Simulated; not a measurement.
# Geometry relaxation, with input and output: C2H8GaN (part 1 of 2)

- system: C2H8GaN
- method: RKS PBE0-D4/def2-TZVP

The geometry is a transition state displaced along its imaginary mode. The reaction was set up to form C2–H5 and to break Ga1–C2 and N4–H5 (atoms counted from 1 in the order of the input); sticks are drawn by distance alone. Figures and captions count atoms from 1; the log counts them from 0 in places.

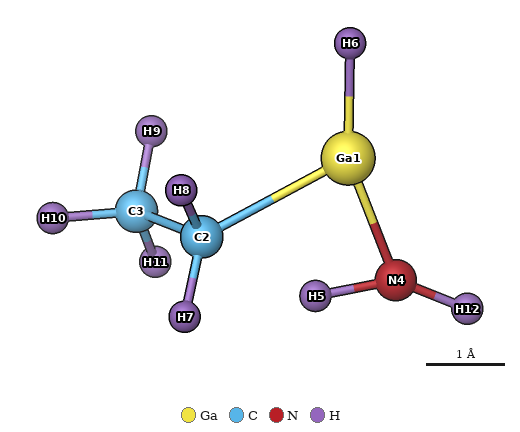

Fig. 1: The input geometry (ball-and-stick view, seen at a tilt; atoms are numbered from 1 in the order of the input). Sticks mark near contacts.

### Input
```yaml
crystal:
  periodic: [false, false, false]
  atoms:
    - {symbol: Ga, position_ang: [-1.138911, -0.704109, 0.928862]}
    - {symbol: C, position_ang: [0.274090, 0.714790, 0.188748]}
    - {symbol: C, position_ang: [1.526442, 0.042890, -0.352956]}
    - {symbol: N, position_ang: [-1.928061, -0.442948, -0.645868]}
    - {symbol: H, position_ang: [-1.105867, 0.228734, -0.688759]}
    - {symbol: H, position_ang: [-0.892780, -1.300549, 2.319508]}
    - {symbol: H, position_ang: [0.076637, 1.650518, -0.364426]}
    - {symbol: H, position_ang: [0.393032, 1.063257, 1.202404]}
    - {symbol: H, position_ang: [1.743995, -0.870474, 0.210595]}
    - {symbol: H, position_ang: [2.413032, 0.680021, -0.294923]}
    - {symbol: H, position_ang: [1.409587, -0.260419, -1.401012]}
    - {symbol: H, position_ang: [-2.771296, -0.801611, -1.102374]}
basis:
  gaussian: {orbitals: def2-TZVP}
hamiltonian: {xc: pbe0, dispersion: d4}
relax: {f_tol: 0.005, max_steps: 200}
```

Launch command:
```bash
dft run in.yaml --threads 8 --pin off --events-out ev --progress --plain --max-ram 19148MiB
```

### Output
```
Functional definition: PBE0
  name "PBE0"
  cite "Adamo & Barone, J. Chem. Phys. 110, 6158 (1999) doi:10.1063/1.478522"
  cite "Perdew, Burke & Ernzerhof, Phys. Rev. Lett. 77, 3865 (1996) doi:10.1103/PhysRevLett.77.3865"
  parent pbe
  parameter a = 0.25
  parameter kappa = 0.804
  parameter beta = 0.06672455060314922
  exchange = (1 - a)*pbe_x(kappa = kappa, mu = beta*pi^2/3) + a*exact_x
  correlation = pbe_c(beta = beta)
1280 factors; their error is unknown
mean field evaluation 1: about -56044.7572 eV, gradient 8.7e1 eV
mean field evaluation 2: about -55989.2676 eV, gradient 1.6e2 eV
mean field evaluation 4: about -56059.9059 eV, gradient 1.6e1 eV
mean field evaluation 8: about -56060.4501 eV, gradient 2.9e-1 eV
mean field evaluation 16: about -56060.6280 eV, gradient 3.4e-4 eV
mean field -56060.62796522 eV, -2060.1900784634 hartree, gradient 1.6e-5 eV, S^2 0.000000; 0 other end points of the search recorded, 0 dependent functions left out
the calculation of the forces begins
reference -56060.62799847 eV, -2060.1900796853 hartree; 29, 29 occupied and 160, 160 virtual orbitals, 1280 factors
relax step   1: F+E_penalty+E_count = -56060.82009270 eV  Δ(F+E_penalty+E_count) = +0.000e0 eV  max|allowed force component| = 2.115e0 eV/Å  Δτ_max = 0.0000 Å  (30 SCF iters, accepted)
these checks for a lower state are left out or cut short: starts, cluster_reference, orbital_swaps, neighbouring_geometries, increment
1280 factors; their error is unknown
mean field -56061.43816975 eV, -2060.2198529307 hartree, gradient 9.8e-6 eV, S^2 0.000000; 0 other end points of the search recorded, 0 dependent functions left out
[... from here on the field's lines of each further geometry are left out, up to the last ...]
relax step   2: F+E_penalty+E_count = -56061.62911613 eV  Δ(F+E_penalty+E_count) = -8.090e-1 eV  max|allowed force component| = 2.439e0 eV/Å  Δτ_max = 0.1949 Å  (32 SCF iters, accepted)
relax step   3: F+E_penalty+E_count = -56062.29730523 eV  Δ(F+E_penalty+E_count) = -6.682e-1 eV  max|allowed force component| = 2.293e0 eV/Å  Δτ_max = 0.1949 Å  (30 SCF iters, accepted)
relax step   4: F+E_penalty+E_count = -56062.71357794 eV  Δ(F+E_penalty+E_count) = -4.163e-1 eV  max|allowed force component| = 1.598e0 eV/Å  Δτ_max = 0.2000 Å  (36 SCF iters, accepted)
relax step   5: F+E_penalty+E_count = -56062.97869372 eV  Δ(F+E_penalty+E_count) = -2.651e-1 eV  max|allowed force component| = 1.227e0 eV/Å  Δτ_max = 0.1940 Å  (30 SCF iters, accepted)
relax step   6: F+E_penalty+E_count = -56063.13655848 eV  Δ(F+E_penalty+E_count) = -1.579e-1 eV  max|allowed force component| = 6.833e-1 eV/Å  Δτ_max = 0.1996 Å  (30 SCF iters, accepted)
relax step   7: F+E_penalty+E_count = -56063.21405318 eV  Δ(F+E_penalty+E_count) = -7.749e-2 eV  max|allowed force component| = 2.172e-1 eV/Å  Δτ_max = 0.2000 Å  (30 SCF iters, accepted)
relax step   8: F+E_penalty+E_count = -56063.23272401 eV  Δ(F+E_penalty+E_count) = -1.867e-2 eV  max|allowed force component| = 7.730e-2 eV/Å  Δτ_max = 0.1296 Å  (30 SCF iters, accepted)
relax step   9: F+E_penalty+E_count = -56063.23794021 eV  Δ(F+E_penalty+E_count) = -5.216e-3 eV  max|allowed force component| = 6.845e-2 eV/Å  Δτ_max = 0.0834 Å  (31 SCF iters, accepted)
relax step  10: F+E_penalty+E_count = -56063.23926741 eV  Δ(F+E_penalty+E_count) = -1.327e-3 eV  max|allowed force component| = 6.384e-2 eV/Å  Δτ_max = 0.0625 Å  (30 SCF iters, accepted)
relax step  11: F+E_penalty+E_count = -56063.23983191 eV  Δ(F+E_penalty+E_count) = -5.645e-4 eV  max|allowed force component| = 1.847e-2 eV/Å  Δτ_max = 0.0244 Å  (31 SCF iters, accepted)
relax step  12: F+E_penalty+E_count = -56063.23986407 eV  Δ(F+E_penalty+E_count) = -3.217e-5 eV  max|allowed force component| = 8.881e-3 eV/Å  Δτ_max = 0.0025 Å  (33 SCF iters, accepted)
the calculation of the forces begins
reference -56063.05759441 eV, -2060.2793656892 hartree; 29, 29 occupied and 160, 160 virtual orbitals, 1280 factors
relax step  13: F+E_penalty+E_count = -56063.23987119 eV  Δ(F+E_penalty+E_count) = -7.123e-6 eV  max|allowed force component| = 2.216e-3 eV/Å  Δτ_max = 0.0034 Å  (32 SCF iters, accepted)
1280 factors; their error is unknown
mean field evaluation 128: about -56063.0576 eV, gradient 9.2e-5 eV
```

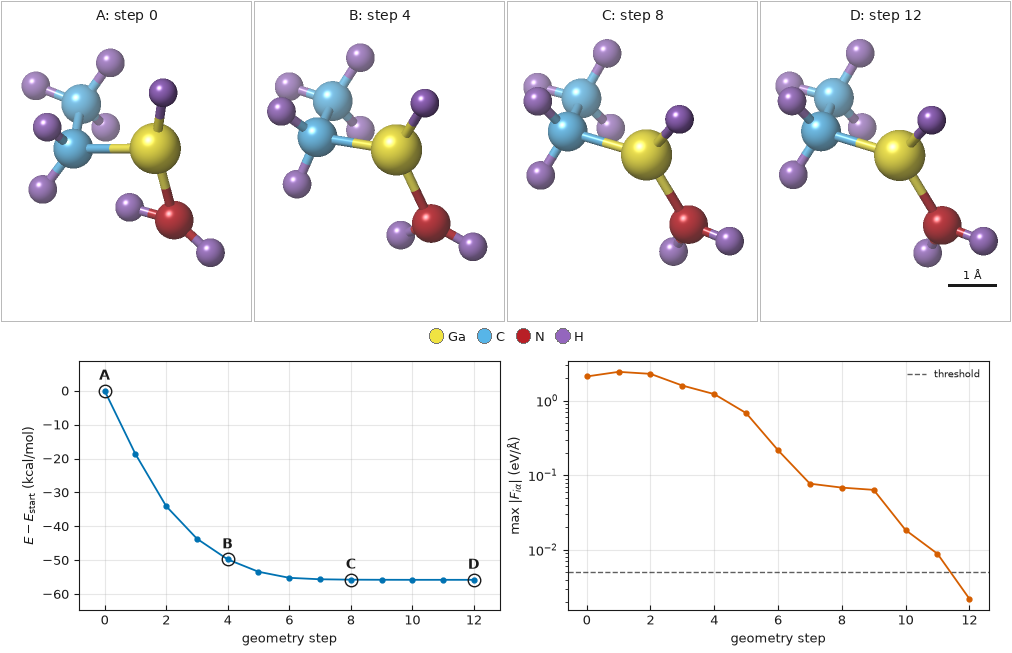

Fig. 2: Frames of the relaxation (ball-and-stick view, seen at a tilt) above the curves, on which the letters mark them (the first geometry is step 0 here and step 1 in the log).

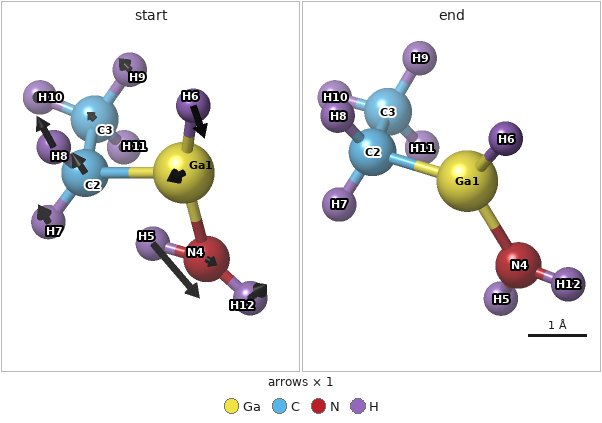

Fig. 3: Before (left) and after (right) the relaxation, at one scale (ball-and-stick view, seen at a tilt). The black arrows give the displacements, at true length. Over 12 geometry steps the energy falls by 55.8 kcal/mol. Largest force component: 2.1 eV/Å at the start, 0.0022 eV/Å at the end. The atom that moves furthest after the best rigid fit is H5 (1.29 Å). Largest moves by element: H 1.29 Å, C 0.45 Å, Ga 0.40 Å, N 0.23 Å. Among the contacts that change: Ga1–C2 2.135 → 1.974 Å, N4–H5 1.063 → 1.006 Å, Ga1–N4 1.781 → 1.821 Å, Ga1–H6 1.533 → 1.567 Å. Among the angles that change: Ga1–N4–H5 77.6° → 124.4°, N4–Ga1–H6 158.5° → 115.2°, H5–N4–H12 147.2° → 111.6°. (Atoms are counted from 1 in the order of the input.)

```
mean field -56063.05755994 eV, -2060.2793644224 hartree, gradient 2.6e-5 eV, S^2 0.000000; 1 other end points of the search recorded, 0 dependent functions left out
the calculation of the forces begins
reference -56063.05759441 eV, -2060.2793656892 hartree; 29, 29 occupied and 160, 160 virtual orbitals, 1280 factors
Total energy: -56063.23990566 eV, -2060.2860655043 hartree
Atom 0 at    -1.006763    -0.391648     0.733492 Å, force     0.001245    -0.002216    -0.001986 eV/Å
Atom 1 at     0.575866     0.767874     0.513819 Å, force    -0.001669     0.001327     0.000055 eV/Å
Atom 2 at     1.699283     0.103968    -0.283594 Å, force    -0.000205    -0.001240     0.000839 eV/Å
Atom 3 at    -2.118143    -0.559114    -0.698972 Å, force     0.000191    -0.001061    -0.000990 eV/Å
Atom 4 at    -1.990715    -0.082211    -1.575473 Å, force    -0.000403     0.000356     0.000977 eV/Å
Atom 5 at    -1.413759    -1.229656     1.994087 Å, force    -0.000587     0.000488     0.001587 eV/Å
Atom 6 at     0.254137     1.685936     0.011480 Å, force     0.001519    -0.000084     0.000303 eV/Å
Atom 7 at     0.940433     1.066638     1.500433 Å, force    -0.000533     0.000531     0.000256 eV/Å
Atom 8 at     2.069015    -0.799869     0.208950 Å, force    -0.000151     0.000491    -0.000441 eV/Å
Atom 9 at     2.556003     0.773507    -0.408288 Å, force     0.000935     0.000075    -0.000310 eV/Å
Atom 10 at     1.368868    -0.188779    -1.283815 Å, force    -0.000188     0.000555    -0.000518 eV/Å
Atom 11 at    -2.934324    -1.146546    -0.712319 Å, force    -0.000154     0.000777     0.000227 eV/Å
Dipole moment:    -0.002149     0.077349    -0.155614 e Å
```

### Trajectory as extended XYZ (Å, eV, eV/Å), 13 frames, from step=1 to step=13
```
12
Properties=species:S:1:pos:R:3:forces:R:3 step=1 energy=-56060.82009
Ga   -1.1389   -0.7041    0.9289    0.9752   0.7194  -0.1877
C     0.2741    0.7148    0.1887    0.3971  -0.1810   0.8457
C     1.5264    0.0429   -0.3530    0.0482  -0.1115   0.1650
N    -1.9281   -0.4429   -0.6459   -1.0970  -1.1985   0.6252
H    -1.1059    0.2287   -0.6888   -1.5387   0.0814  -2.1150
H    -0.8928   -1.3005    2.3195   -0.2301  -0.2760   0.1795
H     0.0766    1.6505   -0.3644   -0.4692  -0.4602   0.0323
H     0.3930    1.0633    1.2024    0.8747   0.5753   0.6276
H     1.7440   -0.8705    0.2106    0.1666  -0.0257  -0.0462
H     2.4130    0.6800   -0.2949    0.0889   0.0185  -0.0286
H     1.4096   -0.2604   -1.4010   -0.0819   0.0454   0.1311
H    -2.7713   -0.8016   -1.1024    0.8662   0.8127  -0.2291
12
Properties=species:S:1:pos:R:3:forces:R:3 step=2 energy=-56061.62912
Ga   -1.1065   -0.6688    0.8891    0.9680   0.6979   0.1509
C     0.3209    0.7162    0.2768    0.0303   0.0340   1.0186
C     1.5478    0.0419   -0.3233    0.0720  -0.0930  -0.0319
N    -1.9882   -0.4689   -0.6631    1.0063   0.0437   1.2163
H    -1.2040    0.2336   -0.8244   -2.4395  -0.7247  -1.8512
H    -0.9247   -1.3152    2.2864   -0.3317  -0.2685  -0.0388
H     0.0062    1.5821   -0.3446   -0.1165  -0.4941   0.2357
H     0.5534    1.1593    1.2577    0.3328   0.1364  -0.2082
H     1.7987   -0.8751    0.2208    0.1239   0.0242  -0.0121
H     2.4366    0.6811   -0.3090    0.0109  -0.0006  -0.0288
H     1.3786   -0.2562   -1.3658   -0.0347   0.0337   0.1246
H    -2.8189   -0.8299   -1.1006    0.3783   0.6110  -0.5753
12
Properties=species:S:1:pos:R:3:forces:R:3 step=3 energy=-56062.29731
Ga   -1.0427   -0.6098    0.8826    0.2358   0.1458   0.2076
C     0.3495    0.7098    0.3446    0.2960   0.6829   0.4605
C     1.5581    0.0386   -0.3061    0.1197  -0.0711  -0.0111
N    -2.0064   -0.4858   -0.6513    1.8835   0.8140   1.0956
H    -1.3206    0.2454   -0.9800   -2.2930  -1.1343  -1.0431
H    -0.9642   -1.3407    2.2679   -0.3244  -0.1380  -0.2546
H    -0.0304    1.5256   -0.3184    0.0901  -0.5042   0.4631
H     0.6420    1.2123    1.2872    0.1219  -0.0550  -0.4117
H     1.8310   -0.8797    0.2235    0.1373   0.0057  -0.0063
H     2.4451    0.6817   -0.3158   -0.0344  -0.0142  -0.0191
H     1.3612   -0.2520   -1.3460   -0.0701   0.0363   0.1498
H    -2.8225   -0.8454   -1.0884   -0.1624   0.2321  -0.6306
```

Timing: the PBE0-D4/def2-TZVP run behind this (12 atoms in its input) took 34 s of wall time on 8 threads of Intel Xeon Platinum 8259CL. The host was shared, and the program was a development build.
